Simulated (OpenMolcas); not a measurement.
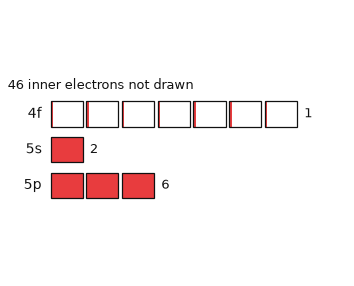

The outer shells of the leading configuration of the lowest level: a box for each of the 2l + 1 orbitals, shaded by the share of the shell that is filled, with the electron count at the right.

## Ce³⁺: multiconfigurational calculation

- system: Ce³⁺, among 6 point charges of −0.5 e at 2.27 Å, trigonal antiprism (D3d), axial distortion 1.03, whose field is part of the energies.
- method: state-averaged CASSCF, active space 1 electron in the shell 4f, basis ANO-RCC-VDZP, DKH2 scalar Hamiltonian, spin-orbit coupling by RASSI with atomic mean-field integrals (OpenMolcas)

## Input
```
&GATEWAY
Coord
1

Ce 0.0 0.0 0.0
Basis=ANO-RCC-VDZP
Group=XYZ
NoMove
AngMom=0.0 0.0 0.0
AMFI
XField
3 Angstrom 0
0.000000 1.890242 1.256935 -0.500000
1.636997 -0.945121 1.256935 -0.500000
1.636997 0.945121 -1.256935 -0.500000
&SEWARD
&RASSCF
FileOrb=start.orb
Symmetry=2
Spin=2
nActEl=1 0 0
Inactive=15 12
Ras2=0 7
CIRoot=7 7 1
SDav=7
CIMx=300
Iter=120 100
PrWF=0.3
OrbListing=Nothing
MaxOrb=0
>>> COPY $Project.JobIph JOB001
&RASSI
NrOfJobIphs=1 7
1 2 3 4 5 6 7
IphNames
JOB001
EJob
SpinOrbit
DIPRint=1.0
SOCoupling=1000.0
Subsets=2
Property=9
'ANGMOM' 1 'ANGMOM' 2 'ANGMOM' 3 'MLTPL  1' 1 'MLTPL  1' 2 'MLTPL  1' 3
'AMFI' 1 'AMFI' 2 'AMFI' 3
SOProperty=3
'ANGMOM' 1 'ANGMOM' 2 'ANGMOM' 3
```

The file start.orb holds starting orbitals from an earlier step. A driver script formed the levels outside the program, from RASSI's spin-orbit matrix and the active-space energies, averaged over the components of each term or state.

Hardware: 1 CPU thread, shared host.

Launched with:
```bash
OMP_NUM_THREADS=1 MOLCAS_MEM=2252 MOLCAS_PROJECT=a pymolcas a.inp > a.log  # once for each step of the input, in one work folder
```

## Output (extracts)
```
--- SEWARD ---
Basis set label: CE.ANO-RCC...7S6P4D2F1G.

      Electronic valence basis set:
      ------------------
      Associated Effective Charge  58.000000 au
      Associated Actual Charge     58.000000 au
      Nuclear Model: Point charge

      Shell  nPrim  nBasis  Cartesian Spherical Contaminant
         s      25       7        X
         p      22       6        X
         d      15       4                 X
         f      11       2                 X
         g       4       1                 X
                  Relativistic Douglas-Kroll-Hess integrals:
                    - DKH order of Hamiltonian: 2
                    - DKH order of Properties : 0
                  Atomic mean-field integrals
--- RASSCF ---
Wave function specifications:
      -----------------------------

      Number of closed shell electrons          54
      Number of electrons in active shells       1
      Max number of holes in RAS1 space          0
      Max nr of electrons in RAS3 space          0
      Number of inactive orbitals               27
      Number of active orbitals                  7
      Number of secondary orbitals              34
      Spin quantum number                      0.5
      State symmetry                             2
Orbital specifications:
      -----------------------

      Symmetry species                           1   2
                                                ag  au
      Frozen orbitals                            0   0
      Inactive orbitals                         15  12
      Active orbitals                            0   7
      RAS1 orbitals                              0   0
      RAS2 orbitals                              0   7
      RAS3 orbitals                              0   0
      Secondary orbitals                        21  13
      Deleted orbitals                           0   0
      Number of basis functions                 36  32
      Number of CSFs                             7
      Number of root(s) required                 7
      Iter CI   SX   CI       RASSCF       Energy    max ROT     max BLB   max BLB  Level Ln srch  Step   QN
          iter iter root      energy       change     param      element    value   shift minimum  type update
 Nr of preliminary CI iterations:   1
      Total energies have been shifted. Add                -8000.00 au
        1   1    6    0  -854.12648600    0.00E+00  -6.64E-02   11  24 2 -9.42E-02*  0.43   0.00    SX    NO
        2   1    6    0  -854.14645286   -2.00E-02* -7.53E-03   12  25 1  2.67E-02*  0.53   0.00    SX    NO
        3   1    5    0  -854.14753116   -1.08E-03*  2.42E-03   11  21 2  9.08E-03*  0.52   0.00    SX    NO
        4   1    5    0  -854.14763562   -1.04E-04*  8.55E-04   11  21 2  3.17E-03*  0.53   0.00    SX    NO
        5   1    4    0  -854.14765011   -1.45E-05*  5.39E-04   11  21 2  1.27E-03*  0.53   1.63    LS   YES
        6   1    4    0  -854.14765267   -2.56E-06* -1.33E-04   13  26 1 -4.76E-04*  0.53   1.00    QN   YES
        7   1    4    0  -854.14765301   -3.42E-07*  7.08E-05   10  14 2 -1.69E-04*  0.53   1.16    QN   YES
        8   1    4    0  -854.14765307   -6.46E-08*  4.06E-05   10  14 2 -6.35E-05   0.53   1.51    QN   YES
        9   1    3    0  -854.14765309   -1.25E-08* -2.57E-06   12  25 1  1.23E-05   0.53   1.07    QN   YES
       10   1    3    0  -854.14765309   -3.06E-10   9.55E-07   12  25 2 -3.51E-06   0.53   1.27    QN   YES
      Convergence after 10 iterations
       11   1    3    0  -854.14765309   -1.82E-11   9.55E-07   10  27 2 -3.52E-07   0.53   1.27    QN   YES
      Natural orbitals and occupation numbers for root  1
      sym 2:   0.000000   0.000000   0.000000   1.000000  -0.000000  -0.000000   0.000000
      Natural orbitals and occupation numbers for root  2
      sym 2:   0.000000   1.000000   0.000000   0.000000  -0.000000   0.000000   0.000000
      Natural orbitals and occupation numbers for root  3
      sym 2:  -0.000000   0.000000  -0.000000  -0.000000   0.000000   1.000000   0.000000
::    RASSCF root number  1 Total energy:  -8854.14923802
::    RASSCF root number  2 Total energy:  -8854.14827316
::    RASSCF root number  3 Total energy:  -8854.14827316
::    RASSCF root number  4 Total energy:  -8854.14768126
::    RASSCF root number  5 Total energy:  -8854.14679987
::    RASSCF root number  6 Total energy:  -8854.14679987
::    RASSCF root number  7 Total energy:  -8854.14650627
--- RASSI ---
SPIN-FREE ENERGIES:
  (Shifted by EMIN (a.u.) =      -8854.1492380150)

 SF State       Relative EMIN(au)   Rel lowest level(eV)    D:o, cm**(-1)      L_eff

     1             0.0000000000        0.0000000000              0.0000         3.0
     2             0.0009648543        0.0262550225            211.7610         3.0
     3             0.0009648561        0.0262550708            211.7614         3.0
     4             0.0015567506        0.0423613416            341.6673         3.0
     5             0.0024381404        0.0663451806            535.1100         3.0
     6             0.0024381430        0.0663452520            535.1105         3.0
     7             0.0027317488        0.0743346716            599.5496         3.0
     Dipole printing threshold changed to   1.00000000E+00
Eigenvalues of complex Hamiltonian:
   -----------------------------------
  (Shifted by EMIN (a.u.) =      -8854.1492380150)

 SO State       Relative EMIN(au)   Rel lowest level(eV)    D:o, cm**(-1)     J-value

     1            -0.0057027974        0.0000000000              0.0000         2.2
     2            -0.0057027974        0.0000000000              0.0000         2.2
     3            -0.0044294639        0.0346491691            279.4644         2.1
     4            -0.0044294639        0.0346491691            279.4644         2.1
     5            -0.0041751086        0.0415705302            335.2889         1.6
     6            -0.0041751086        0.0415705302            335.2889         1.6
     7             0.0052133320        0.2970430131           2395.8135         3.1
     8             0.0052133320        0.2970430131           2395.8135         3.1
     9             0.0062457497        0.3251365298           2622.4030         3.2
    10             0.0062457497        0.3251365298           2622.4030         3.2
    11             0.0066498274        0.3361320434           2711.0878         2.1
    12             0.0066498274        0.3361320434           2711.0878         2.1
    13             0.0072929541        0.3536324133           2852.2378         2.7
    14             0.0072929541        0.3536324133           2852.2378         2.7
Weights of the five most important spin-orbit-free states for each spin-orbit state.

 SO State  Total energy (au)           Spin-free states, spin, and weights
 -------------------------------------------------------------------------------------------------------
    1        -0.005703       1 0.5  0.4750    2 0.5  0.2141    3 0.5  0.2141    4 0.5  0.0937    7 0.5  0.0016
    2        -0.005703       1 0.5  0.4750    2 0.5  0.2141    3 0.5  0.2141    4 0.5  0.0937    7 0.5  0.0016
    3        -0.004429       5 0.5  0.2998    6 0.5  0.2998    3 0.5  0.2002    2 0.5  0.2002    4 0.5  0.0000
    4        -0.004429       5 0.5  0.2998    6 0.5  0.2998    3 0.5  0.2002    2 0.5  0.2002    4 0.5  0.0000
    5        -0.004175       7 0.5  0.3838    4 0.5  0.3535    6 0.5  0.0912    5 0.5  0.0912    2 0.5  0.0384
    6        -0.004175       7 0.5  0.3838    4 0.5  0.3535    6 0.5  0.0912    5 0.5  0.0912    2 0.5  0.0384
    7         0.005213       1 0.5  0.5175    2 0.5  0.1989    3 0.5  0.1989    4 0.5  0.0804    7 0.5  0.0028
    8         0.005213       1 0.5  0.5175    2 0.5  0.1989    3 0.5  0.1989    4 0.5  0.0804    7 0.5  0.0028
    9         0.006246       2 0.5  0.2998    3 0.5  0.2998    5 0.5  0.2002    6 0.5  0.2002    4 0.5  0.0000
   10         0.006246       2 0.5  0.2998    3 0.5  0.2998    5 0.5  0.2002    6 0.5  0.2002    4 0.5  0.0000
   11         0.006650       4 0.5  0.4631    7 0.5  0.2066    6 0.5  0.1153    5 0.5  0.1153    3 0.5  0.0479
   12         0.006650       4 0.5  0.4631    7 0.5  0.2066    6 0.5  0.1153    5 0.5  0.1153    3 0.5  0.0479
```

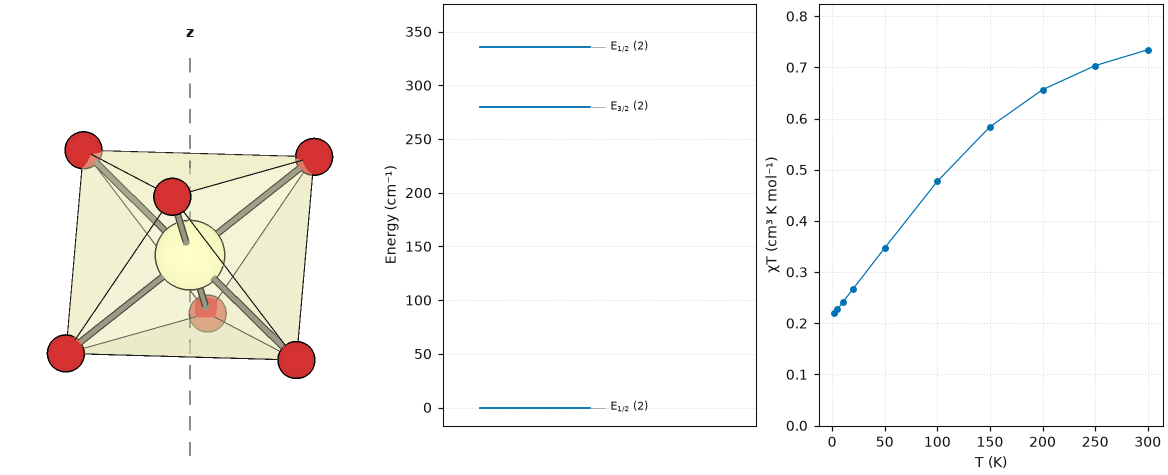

Ce³⁺ (4f) among 6 point charges of −0.5 e at 2.27 Å, arranged as: trigonal antiprism (D3d), axial distortion 1.03, with its levels and susceptibility. Labels give the representation in O, Td, D4 or D3 as the site allows (double group for half-integer spin) where it could be assigned and, in brackets, the degeneracy; spin-free states, where drawn, share the zero of the spin-orbit levels. Powder susceptibility by Van Vleck's formula. The ground level is E₁/₂, a Kramers doublet, 100 % from states of spin multiplicity 2, effective J = 2.50, with |mJ| = 1/2 the largest share (74 %). Its principal g values are 0.40, 1.83 and 1.83, easy-plane. The next level lies at 279 cm⁻¹ (E₃/₂). The lowest J multiplet spreads over 335 cm⁻¹. χT is 0.219 cm³ K mol⁻¹ at 2 K and 0.734 at 300 K, an effective moment of 2.42 μB.

## Key numbers

```tsv
quantity	value
outcome	converged
energy of the lowest spin-free term	−8854.14924 hartree
energy of the lowest spin-orbit level	−8854.15494 hartree
largest spread among components of a term	0.0 cm⁻¹
wall time	2.3 s
```

## Notes

To bear in mind: point charges have no covalency.
